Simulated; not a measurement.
# TiGa4Se: what a guessed cell relaxes into, part 2 of 3

The task: take a trial cell of TiGa4Se to zero force and stress.

DFT PBE, scalar-relativistic, plane waves, PAW. Earlier steps stand in the parts before.

### Step 3. Coarse relaxation

input.yaml reads:

```yaml
crystal:
  lattice:
    - [0.0, 3.86811793, 3.86811793]
    - [3.86811793, 0.0, 3.86811793]
    - [3.86811793, 3.86811793, 0.0]
  atoms:
    - { symbol: Ti, position: [0.75, 0.75, 0.75], spin: 1.0 }
    - { symbol: Ga, position: [0.86860982, 0.37713006, 0.37713006] }
    - { symbol: Ga, position: [0.37713006, 0.37713006, 0.37713006] }
    - { symbol: Ga, position: [0.37713006, 0.86860982, 0.37713006] }
    - { symbol: Ga, position: [0.37713006, 0.37713006, 0.86860982] }
    - { symbol: Se, position: [0.0, 0.0, 0.0] }
basis:
  ecutwfc: 420
kpoints:
  mp_grid: { grid: [4, 4, 4] }
hamiltonian:
  xc: pbe
scf:
  occupations: { method: gaussian, width: 0.1 }
  lower_state_search: "off"
output:
  forces: true
  stress: true
  eigenvalues: true
  populations: true
magnetization:
  spin_polarized: true
relax:
  adjacent_minimum: "off"
  f_tol: 0.04
  max_steps: 70
  cell: { stress_tol: 0.4 }
```

Launch:

```sh
$ dft run input.yaml --threads 1 --pin off --max-ram 2560MiB --backend cpu --events-out ev --progress --plain --runs-dir out
```

Log:

```text
Warning: RAYON_NUM_THREADS=1 ignored (pool sized by the plan → 1); use --threads N
Engine: dft, aarch64-unknown-linux-gnu
Pseudopotentials: kind: paw
Pseudopotential: Ti, paw, valence charge 12, recommended cutoff 420 eV (normal), Ti.paw
Pseudopotential: Ga, paw, valence charge 13, recommended cutoff 420 eV (normal), Ga.paw
Pseudopotential: Se, paw, valence charge 16, recommended cutoff 420 eV (normal), Se.paw
Functional definition: PBE
  parameter kappa = 0.804
  parameter beta = 0.06672455060314922
  exchange = pbe_x(kappa = kappa, mu = beta*pi^2/3)
  correlation = pbe_c(beta = beta)
Crystal: 6 atoms, lattice volume = 115.752 Å³
Basis set: ecut = 420 eV, 2229 PW (Γ), exchange–correlation on 80×80×80 points (8 copies of the dense FFT grid, shifted against one another)
Bands: 49, of which v1, the nominal top of the filled ones, is band 40 counted from 1 (39 counted from 0)
Symmetry: 24 space group operations
Space group: F-43m (ITA 216), of the structure as read, at distance tolerance 4.9e-5 Å
Magnetic group: BNS 216.74 (UNI 1576), of the structure as read, at distance tolerance 4.9e-5 Å
k-points: 8 of 64 (time reversal used)
Non-local potential: Ti, projectors of the file, l = 0: 3, l = 1: 2, l = 2: 3, l = 3: 1
Non-local potential: Ga, projectors of the file, l = 0: 2, l = 1: 2, l = 2: 3, l = 3: 1
Non-local potential: Se, projectors of the file, l = 0: 2, l = 1: 2, l = 2: 3, l = 3: 1
PAW form: soft (Blöchl's): semilocal exchange-correlation on the pseudo side does not see the compensation charge
PAW one-centre angular grid: Ti, 590 points (default); XC on 64 Gauss nodes
PAW one-centre angular grid: Ga, 590 points (default); XC on 64 Gauss nodes
PAW one-centre angular grid: Se, 590 points (default); XC on 64 Gauss nodes
Initial density: superposition of atomic densities (chi_scale 0.1, normalization cell, long waves kept (reshape's long-wave potential 0.00 eV rms))
Starting moments: Σ|m| = 1 μB on 1 of 6 sites
Initial wavefunctions: pseudopotential atomic-orbital guess
Functional: x = pbe(κ = 0.804, μ = 0.2195149727645171), c = pbe(β = 0.06672455060314922)
SCF iter   1: F=—  HF=-23103.430290 eV  |F-HF|=—  |Δ(HF+E_count)|=         —  Δρ=4.19e-2 (↑3.88e-2 ↓4.19e-2)  dr2=1.87e1  dr2_m=3.01e-2  M=0.772 μB ∫|m|=1.163 μB  β_m=1.00  ethr=3.10e-3  ⟨swp⟩=6.2  Hψ=2903  notcnv=0
preconditioner: auto → Kerker (q_TF=auto, 2.565 Å⁻¹)  [metal: Δε(μ)=0.066 eV  Ē_g=13.625 eV  σ=0.100 eV  W_gap=0.34  n_scr=26 (ndim 8)  ℏωp=27.2 eV  f_vac=0.000  D(μ)=2.69/eV (n_scr^D=14)]
spin=Collinear: Kerker preconditioning applied to the charge; magnetization (m = ρ↑ − ρ↓) channel mixes plain (no charge-response kernel on spin).
SCF iter   2: F=—  HF=-23101.829300 eV  |F-HF|=—  |Δ(HF+E_count)|=    1.60e0  Δρ=3.30e-2 (↑3.30e-2 ↓1.91e-2)  dr2=6.23e0  dr2_m=1.41e-1  M=0.339 μB ∫|m|=0.624 μB  β_m=0.30  ethr=3.10e-3  ⟨swp⟩=2.8  Hψ=1354  notcnv=0  defer=31
preconditioner: auto → Resta (q_TF=auto, 2.565 Å⁻¹)  ε∞=4.9  [insulator: Δε(μ)=0.180 eV  Ē_g=13.820 eV  σ=0.100 eV  W_gap=0.57  n_scr=26 (ndim 8)  ℏωp=27.2 eV  f_vac=0.000  D(μ)=3.46/eV (n_scr^D=26)  ε∞_Penn≈4.9]
spin=Collinear: Resta preconditioning applied to the charge; magnetization (m = ρ↑ − ρ↓) channel mixes plain (no charge-response kernel on spin).
SCF iter   3: F=—  HF=-23100.947175 eV  |F-HF|=—  |Δ(HF+E_count)|=   8.82e-1  Δρ=1.53e-2 (↑1.33e-2 ↓1.53e-2)  dr2=2.16e0  dr2_m=5.50e-3  M=0.593 μB ∫|m|=0.868 μB  β_m=0.30  ethr=3.10e-3  ⟨swp⟩=2.2  Hψ=979  notcnv=0  defer=34
SCF iter   4: F=—  HF=-23100.573954 eV  |F-HF|=—  |Δ(HF+E_count)|=   3.73e-1  Δρ=7.63e-3 (↑6.39e-3 ↓7.63e-3)  dr2=1.06e-1  dr2_m=1.52e-2  M=0.547 μB ∫|m|=0.735 μB  β_m=0.30  ethr=2.70e-3  ⟨swp⟩=2.0  Hψ=1043  notcnv=0  defer=43
SCF iter   5: F=—  HF=-23100.555964 eV  |F-HF|=—  |Δ(HF+E_count)|=   1.80e-2  Δρ=8.95e-3 (↑8.95e-3 ↓1.41e-3)  dr2=1.51e-1  dr2_m=2.51e-2  M=0.498 μB ∫|m|=0.626 μB  β_m=0.30  ethr=1.33e-4  ⟨swp⟩=2.0  Hψ=1477  notcnv=0  defer=43
SCF iter   6: F=—  HF=-23100.540459 eV  |F-HF|=—  |Δ(HF+E_count)|=   1.55e-2  Δρ=3.83e-3 (↑3.83e-3 ↓3.12e-3)  dr2=4.99e-3  dr2_m=1.19e-2  M=0.492 μB ∫|m|=0.625 μB  β_m=0.30  ethr=1.33e-4  ⟨swp⟩=2.0  Hψ=882  notcnv=0  defer=43
SCF iter   7: F=—  HF=-23100.538569 eV  |F-HF|=—  |Δ(HF+E_count)|=   1.89e-3  Δρ=3.06e-3 (↑2.82e-3 ↓3.06e-3)  dr2=6.59e-4  dr2_m=9.04e-3  M=0.474 μB ∫|m|=0.596 μB  β_m=0.30  ethr=6.24e-6  ⟨swp⟩=2.1  Hψ=1393  notcnv=0  defer=42
SCF iter   8: F=—  HF=-23100.540761 eV  |F-HF|=—  |Δ(HF+E_count)|=   2.19e-3  Δρ=2.74e-3 (↑2.74e-3 ↓2.62e-3)  dr2=1.82e-4  dr2_m=7.57e-3  M=0.455 μB ∫|m|=0.564 μB  β_m=0.30  ethr=8.24e-7  ⟨swp⟩=3.0  Hψ=1401  notcnv=0  defer=42
SCF iter   9: F=—  HF=-23100.542373 eV  |F-HF|=—  |Δ(HF+E_count)|=   1.61e-3  Δρ=2.41e-3 (↑2.38e-3 ↓2.41e-3)  dr2=2.10e-5  dr2_m=6.09e-3  M=0.437 μB ∫|m|=0.537 μB  β_m=0.30  ethr=2.28e-7  ⟨swp⟩=2.0  Hψ=1396  notcnv=0  defer=42
SCF iter  10: F=—  HF=-23100.543812 eV  |F-HF|=—  |Δ(HF+E_count)|=   1.44e-3  Δρ=2.19e-3 (↑2.19e-3 ↓2.16e-3)  dr2=3.82e-6  dr2_m=5.03e-3  M=0.421 μB ∫|m|=0.511 μB  β_m=0.30  ethr=2.62e-8  ⟨swp⟩=2.0  Hψ=1432  notcnv=0  defer=42
SCF iter  11: F=—  HF=-23100.545004 eV  |F-HF|=—  |Δ(HF+E_count)|=   1.19e-3  Δρ=2.01e-3 (↑2.01e-3 ↓1.95e-3)  dr2=8.62e-6  dr2_m=4.16e-3  M=0.405 μB ∫|m|=0.487 μB  β_m=0.30  ethr=4.77e-9  ⟨swp⟩=2.9  Hψ=1483  notcnv=0  defer=42
SCF iter  12: F=—  HF=-23100.546007 eV  |F-HF|=—  |Δ(HF+E_count)|=   1.00e-3  Δρ=1.89e-3 (↑1.68e-3 ↓1.89e-3)  dr2=9.36e-5  dr2_m=3.37e-3  M=0.390 μB ∫|m|=0.466 μB  β_m=0.30  ethr=4.77e-9  ⟨swp⟩=2.8  Hψ=1575  notcnv=0  defer=42
Mixer restart at iter 12: flushing history
spin-set hold released at iteration 12 (site moments contracting): the magnetisation degrees of freedom join the quasi-Newton model from the next iteration; the mixer history was flushed
SCF iter  13: F=—  HF=-23100.546829 eV  |F-HF|=—  |Δ(HF+E_count)|=   8.22e-4  Δρ=1.76e-3 (↑1.76e-3 ↓1.55e-3)  dr2=1.08e-4  dr2_m=2.90e-3  M=0.376 μB ∫|m|=0.444 μB  β_m=0.65  ethr=4.77e-9  ⟨swp⟩=2.5  Hψ=1444  notcnv=0  defer=42
SCF iter  14: F=—  HF=-23100.548903 eV  |F-HF|=—  |Δ(HF+E_count)|=   2.07e-3  Δρ=1.85e-3 (↑6.06e-4 ↓1.85e-3)  dr2=3.95e-3  dr2_m=1.56e-3  M=0.337 μB ∫|m|=0.392 μB  β_m=0.22  ethr=4.77e-9  ⟨swp⟩=3.3  Hψ=1955  notcnv=0  defer=42
SCF iter  15: F=—  HF=-23100.549764 eV  |F-HF|=—  |Δ(HF+E_count)|=   8.62e-4  Δρ=1.02e-3 (↑9.52e-4 ↓1.02e-3)  dr2=1.58e-5  dr2_m=1.03e-3  M=0.303 μB ∫|m|=0.344 μB  β_m=0.49  ethr=4.77e-9  ⟨swp⟩=2.9  Hψ=1739  notcnv=0  defer=42
SCF iter  16: F=—  HF=-23100.551691 eV  |F-HF|=—  |Δ(HF+E_count)|=   1.93e-3  Δρ=4.44e-4 (↑3.52e-4 ↓4.44e-4)  dr2=4.25e-5  dr2_m=1.66e-4  M=0.193 μB ∫|m|=0.209 μB  β_m=0.80  ethr=4.77e-9  ⟨swp⟩=3.4  Hψ=2084  notcnv=0  defer=42
SCF iter  17: F=—  HF=-23100.552383 eV  |F-HF|=—  |Δ(HF+E_count)|=   6.92e-4  Δρ=1.65e-4 (↑1.42e-4 ↓1.65e-4)  dr2=1.30e-5  dr2_m=2.40e-5  M=0.065 μB ∫|m|=0.068 μB  β_m=0.90  ethr=4.77e-9  ⟨swp⟩=3.4  Hψ=2077  notcnv=0  defer=42
SCF iter  18: F=—  HF=-23100.552488 eV  |F-HF|=—  |Δ(HF+E_count)|=   1.05e-4  Δρ=7.19e-5 (↑7.19e-5 ↓6.31e-5)  dr2=2.21e-5  dr2_m=2.22e-6  M=-0.000 μB ∫|m|=0.007 μB  β_m=0.79  ethr=4.77e-9  ⟨swp⟩=3.0  Hψ=1769  notcnv=0  defer=42
SCF iter  19: F=—  HF=-23100.552481 eV  |F-HF|=—  |Δ(HF+E_count)|=   7.40e-6  Δρ=5.16e-5 (↑2.48e-5 ↓5.16e-5)  dr2=3.12e-6  dr2_m=1.34e-6  M=-0.015 μB ∫|m|=0.017 μB  β_m=0.82  ethr=4.77e-9  ⟨swp⟩=2.2  Hψ=1421  notcnv=0  defer=42
SCF iter  20: F=—  HF=-23100.552486 eV  |F-HF|=—  |Δ(HF+E_count)|=   5.79e-6  Δρ=1.46e-5 (↑1.46e-5 ↓1.27e-5)  dr2=7.19e-8  dr2_m=1.73e-7  M=-0.005 μB ∫|m|=0.005 μB  β_m=0.82  ethr=1.25e-10  ⟨swp⟩=8.9  Hψ=3846  notcnv=0
iter 21 did not close the SCF: its close was put off for a magnetic moment that had not settled (scf_convergence_deferred on its scf_iter line)
SCF iter  21: F=-23100.552487 eV  HF=-23100.552487 eV  |F-HF|=2.48e-8  |Δ(HF+E_count)|=   5.60e-7  Δρ=8.59e-6 (↑8.59e-6 ↓6.55e-6)  dr2=4.42e-8  dr2_m=5.50e-8  M=-0.002 μB ∫|m|=0.002 μB  β_m=0.91  ethr=8.98e-11  ⟨swp⟩=4.9  Hψ=3057  notcnv=0
iter 22 did not close the SCF: its close was put off for a magnetic moment that had not settled (scf_convergence_deferred on its scf_iter line)
SCF iter  22: F=-23100.552487 eV  HF=-23100.552487 eV  |F-HF|=1.31e-9  |Δ(HF+E_count)|=   2.05e-7  Δρ=2.12e-6 (↑1.55e-6 ↓2.12e-6)  dr2=7.82e-9  dr2_m=2.68e-9  M=0.000 μB ∫|m|=0.000 μB  β_m=0.95  ethr=5.52e-11  ⟨swp⟩=2.4  Hψ=2926  notcnv=0
iter 23 did not close the SCF: its close was put off for a magnetic moment that had not settled (scf_convergence_deferred on its scf_iter line)
SCF iter  23: F=-23100.552487 eV  HF=-23100.552487 eV  |F-HF|=1.98e-9  |Δ(HF+E_count)|=   8.07e-9  Δρ=1.30e-6 (↑5.83e-7 ↓1.30e-6)  dr2=2.63e-9  dr2_m=7.39e-10  M=0.000 μB ∫|m|=0.000 μB  β_m=0.90  ethr=9.78e-12  ⟨swp⟩=1.3  Hψ=2285  notcnv=0
iter 24 did not close the SCF: its close was put off for a magnetic moment that had not settled (scf_convergence_deferred on its scf_iter line)
SCF iter  24: F=-23100.552487 eV  HF=-23100.552487 eV  |F-HF|=2.18e-11  |Δ(HF+E_count)|=   3.57e-9  Δρ=4.75e-7 (↑2.68e-7 ↓4.75e-7)  dr2=1.36e-10  dr2_m=1.37e-10  M=0.000 μB ∫|m|=0.000 μB  β_m=0.95  ethr=3.28e-12  ⟨swp⟩=1.1  Hψ=2249  notcnv=0
SCF iter  25: F=-23100.552487 eV  HF=-23100.552487 eV  |F-HF|=2.84e-10  |Δ(HF+E_count)|=  8.29e-10  Δρ=2.18e-7 (↑1.38e-7 ↓2.18e-7)  dr2=2.93e-10  dr2_m=2.35e-12  M=-0.000 μB ∫|m|=0.000 μB  ethr=1.00e-12  ⟨swp⟩=1.0  Hψ=2245  notcnv=0
WARN: the starting moments were not kept: the SCF closed with an absolute magnetisation of 2.3e-5 μB, where they sum to 1 μB in size (1 site). That is at most 0.1 of that sum. Measured as dr2_m measures the in/out step, that magnetisation stands 1.3e-10 eV from none, at or under the dr2_threshold of 1.0e-7 eV: it is no larger than a step whose dr2_m would equal this threshold. The system may hold no moment; this SCF shows only that its start led to no more than that. To try another start: raise the starting moments (crystal.atoms[].spin, magnetization.per_species, magnetization.initial_magnetization, or on a non-collinear deck that types none of these the spinor_matrix: blocks that start its atoms; where the total moment is fixed, keep their sum and leave initial_magnetization as it is; typed ones take the place of any that the run laid by itself, positive ones on a crystal's lanthanoids without a Hubbard term where scf.initial_density.shell_occupations: [] is typed) or, if the notice of its spin-set hold's release reads "site moments contracting" or "site moments show no strong build", lengthen the hold (scf.mixing.spin_hold: { on: { confirm: 4 } }). Each may lead to a state that holds a moment. A second SCF, from the converged charge density, with the starting moments and any scf.initial_density.shell_occupations laid on it anew, would have followed, and was not run: the deck does not ask for one (magnetization.retry_lost_moments is false, the default). To let it run, set magnetization.retry_lost_moments: true and run the deck again, where that key's refused combinations let it; where memory then withholds it, that run's warning says so.
SCF 1 converged in 25 iterations: F = -23100.552487 eV  dr2 = 2.93e-10
relax step   1: F+E_penalty+E_count = -23100.55248724 eV  Δ(F+E_penalty+E_count) = +0.000e0 eV  max|allowed force component| = 7.811e-2 eV/Å  Δτ_max = 0.0000 Å  P = -4.972 GPa  Ω = 115.752 Å³  (25 SCF iters, dr2 threshold 1.00e-7 eV, accepted)
[... 26 lines left out ...]
relax step   2: F+E_penalty+E_count = -23100.70970792 eV  Δ(F+E_penalty+E_count) = -1.572e-1 eV  max|allowed force component| = 1.219e-1 eV/Å  Δτ_max = 0.0197 Å  P = +0.508 GPa  Ω = 105.720 Å³  energy of the carried Pulay correction = +2.439e-3 eV  (12 SCF iters, dr2 threshold 6.00e-7 eV, accepted)
[... 22 lines left out ...]
relax step   3: F+E_penalty+E_count = -23100.71449423 eV  Δ(F+E_penalty+E_count) = -4.786e-3 eV  max|allowed force component| = 1.913e-2 eV/Å  Δτ_max = 0.0114 Å  P = -0.091 GPa  Ω = 106.596 Å³  energy of the carried Pulay correction = +2.217e-3 eV  (11 SCF iters, dr2 threshold 6.00e-7 eV, accepted)
[... 13 lines left out ...]
relax step   4: F+E_penalty+E_count = -23100.71205487 eV  Δ(F+E_penalty+E_count) = +2.439e-3 eV  max|allowed force component| = 1.915e-2 eV/Å  Δτ_max = 0.0000 Å  P = -0.085 GPa  Ω = 106.596 Å³  stress off target by 8.45e-2 GPa  SCF on the basis re-selected at this cell (its energy is not comparable with the rows above)  (6 SCF iters)
basis re-selected at this cell: Δ(F+E_penalty+E_count) = +2.439e-3 eV, ΔP = +0.006 GPa vs the last step (what re-selecting the basis moved, of the pressure what is left beyond the Pulay correction that the steps carried, after the strain that the cell walked since its last selection, with what the two solves' SCF thresholds leave and, on support functions, any second-order correction that the steps lacked; it is no measure of the basis error at this ecutwfc). The dense FFT grid was sized anew with the basis: this SCF ran on 36×36×36 points, the steps before it on 40×40×40, so part of this shift can come from that change (see relax.cell in the input reference). This SCF's stress stands 8.45e-2 GPa from its target on what of the cell is left free (relax.cell.stress_tol is 4.00e-1 GPa) and its largest allowed force component is 1.92e-2 eV/Å (relax.f_tol is 4.00e-2 eV/Å): within both
SCF converged after 6 iterations
Magnetization: -0.0000 μB (40.0000 up, 40.0000 down)
Absolute magnetization: 0.0000 μB (∫|ρ↑−ρ↓|, with the PAW one-centre terms)
Spin contamination: 0.0000 ħ² per cell (⟨S²⟩ above its minimum at these occupations)
Per-site moments (μB) at R_I (Å): [(-1.1942896423045995e-5, 1.2857721898823786), (-6.250498211509467e-8, 1.0844777018451874), (-6.250498193772872e-8, 1.0844777018451874), (-6.250498239003094e-8, 1.0844777018451874), (-6.250498218966223e-8, 1.0844777018451874), (-2.2359913194053898e-6, 1.2885890714610526)]
Free energy (F): -23100.712055 eV
Harris-Foulkes:  -23100.712055 eV  (|F-HF|=2.92e-9)
Internal energy: -23100.686240 eV  (E = F + TS)
E sigma→0 (E₀):  -23100.699148 eV
Entropy (-TS):   -0.025815 eV (-4.302 meV/atom)
Fermi energy:    11.399831 eV
--- Per-component energies (eV) ---
  E_band       = -580.449282
  E_kinetic    = 849.981357
  E_local      = -9910.951136  (includes V_loc(G=0)·N_el)
  E_nonlocal   = 1107.235354
  E_hartree    = 4704.993585
  E_xc         = -479.444114
  E_vxc        = -453.542350  (∫ρ·V_xc dr)
  E_paw        = -10906.142511  (= ΣΔE_a)
  E_vpaw       = -1583.162394  (= ΣTr[D̂ρ^β])
  E_aug_tail   = -0.000871  (compensation charges beyond the density's cutoff)
  E_ewald      = -8466.357905
  E_smearing   = -0.025815  (= −TS)
  E_closure    = 0.000000  (closes the sum)
  Σ components = -23100.712055   (vs F -23100.712055, Δ=0.00e0)
--- Forces (eV/Å), atoms counted from 1 ---
  atom   1  Ti    -0.00000000    -0.00000000    -0.00000000
  atom   2  Ga    -0.01915470     0.01915470     0.01915470
  atom   3  Ga    -0.01915470    -0.01915470    -0.01915470
  atom   4  Ga     0.01915470    -0.01915470     0.01915470
  atom   5  Ga     0.01915470     0.01915470    -0.01915470
  atom   6  Se    -0.00000000    -0.00000000    -0.00000000
  max |Σ_I F_I| component: 2.67e-16 eV/Å
--- Stress (GPa, compression-positive) ---
       -0.084514      -0.000000      -0.000000
       -0.000000      -0.084514      -0.000000
       -0.000000      -0.000000      -0.084514
  P = ⅓ Tr σ = -0.0845 GPa (-0.845 kbar)
--- Band table (eV; the first three rows and the last of 16) ---
  k-point 0 ↑: bands = ["-45.9958", "-36.6995", "-36.6995", "-36.6990", "-36.6990", "-36.6990", "-22.2384", "-22.2384", "-22.2384", "-3.9615", "-3.7167", "-3.7167", "-3.7167", "-3.6621", "-3.6621", "-3.4757", "-3.4757", "-3.4757", "-3.2799", "-3.2799", "-3.2799", "-3.2623", "-3.2623", "-3.2435", "-3.2435", "-3.2435", "-3.0726", "-3.0726", "-3.0726", "-2.3407", "2.2349", "6.9762", "6.9762", "6.9762", "7.1534", "8.6828", "8.6828", "8.6828", "9.9814", "9.9814", "10.8946", "10.8946", "10.8946", "13.1576", "13.1576", "13.1576", "14.1882", "14.3497", "14.3497"]
[... 3 lines left out ...]
--- Relaxed structure (3 steps of the walk, 3 accepted, 1 SCFs on fresh bases) ---
  F+E_penalty+E_count = -23100.71205487 eV   max|allowed force component| = 1.915e-2 eV/Å   (the final SCF, on the basis selected at the relaxed cell)
  cell:  # Å, volume = 106.5964 Å³
    - [4.7769112808396156e-34, 3.7633176013530147, 3.7633176013530147]
    - [3.7633176013530147, 1.9553490176236828e-33, 3.7633176013530147]
    - [3.7633176013530147, 3.7633176013530147, 2.6495934571057068e-33]
  atoms:
    - { symbol: Ti, position: [0.75, 0.75, 0.75] }
    - { symbol: Ga, position: [0.8704862272415431, 0.3765045909194856, 0.3765045909194856] }
    - { symbol: Ga, position: [0.3765045909194856, 0.3765045909194856, 0.3765045909194856] }
    - { symbol: Ga, position: [0.3765045909194856, 0.8704862272415431, 0.3765045909194856] }
    - { symbol: Ga, position: [0.3765045909194856, 0.3765045909194856, 0.8704862272415431] }
    - { symbol: Se, position: [-1.4948902001520285e-19, -3.7372255003801e-20, 1.121167650114021e-19] }
--- Löwdin populations: 6 sites ---
  site symbol       q [e]    m [muB]
     0     Ti     11.1373    -0.0000
     1     Ga     13.1539    -0.0000
     2     Ga     13.1539    -0.0000
     3     Ga     13.1539    -0.0000
     4     Ga     13.1539    -0.0000
     5     Se     16.0121    -0.0000
  spilling = 0.002939 (of n_electrons = 80.000000)
```

Wall time 1.9 min (1 thread of Arm Neoverse N1, shared host); peak memory 0.43 GiB.

Relaxation path:

```csv
step,energy from step 1 (eV/cell),largest force component (eV/Å),pressure (GPa),volume (Å³)
1,0.0000,0.0781,-4.97,115.75
2,-0.1572,0.1219,0.51,105.72
3,-0.1620,0.0191,-0.09,106.60
4,-0.1596,0.0192,-0.08,106.60
```

Step 1 is the start. Step 4 repeats the geometry before it on a plane-wave basis chosen anew for that cell, so its energy need not be comparable with the rows above.

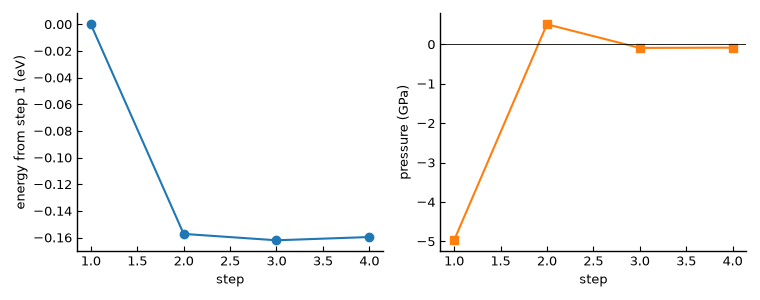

Energy and pressure along the relaxation.

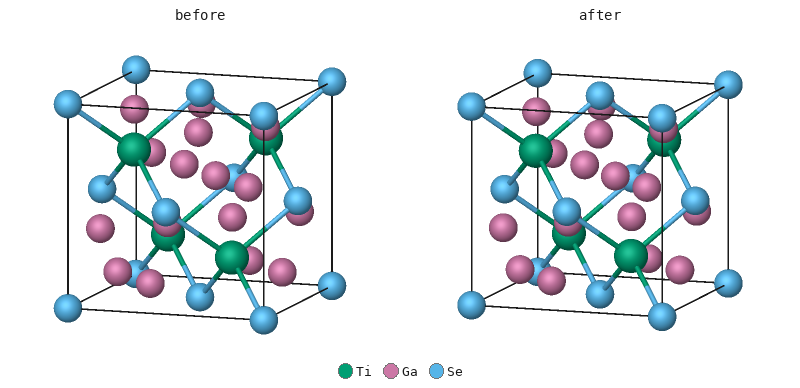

Before and after, at one scale.

Lengths and angles in the start's conventional setting:

|  | before | after | change |
| --- | --- | --- | --- |
| a (Å) | 7.736 | 7.527 | -2.7 % |
| b (Å) | 7.736 | 7.527 | -2.7 % |
| c (Å) | 7.736 | 7.527 | -2.7 % |
| volume (Å³/atom) | 19.29 | 17.77 | -7.9 % |
| shortest distance (Å) | 2.689 | 2.629 | -2.2 % |
| space group (0.01 Å) | F-43m | F-43m | same |

The run keeps the 24 symmetry operations of the start, so it could not have lowered the symmetry.

By site:

```csv
atom,Löwdin electrons
Ti1,11.14
Ga2,13.15
Ga3,13.15
Ga4,13.15
Ga5,13.15
Se6,16.01
```

The Löwdin counts miss 0.24 of the 80 electrons, which the atomic orbitals do not span, so they are no charges.

[end of part 2 of 3]
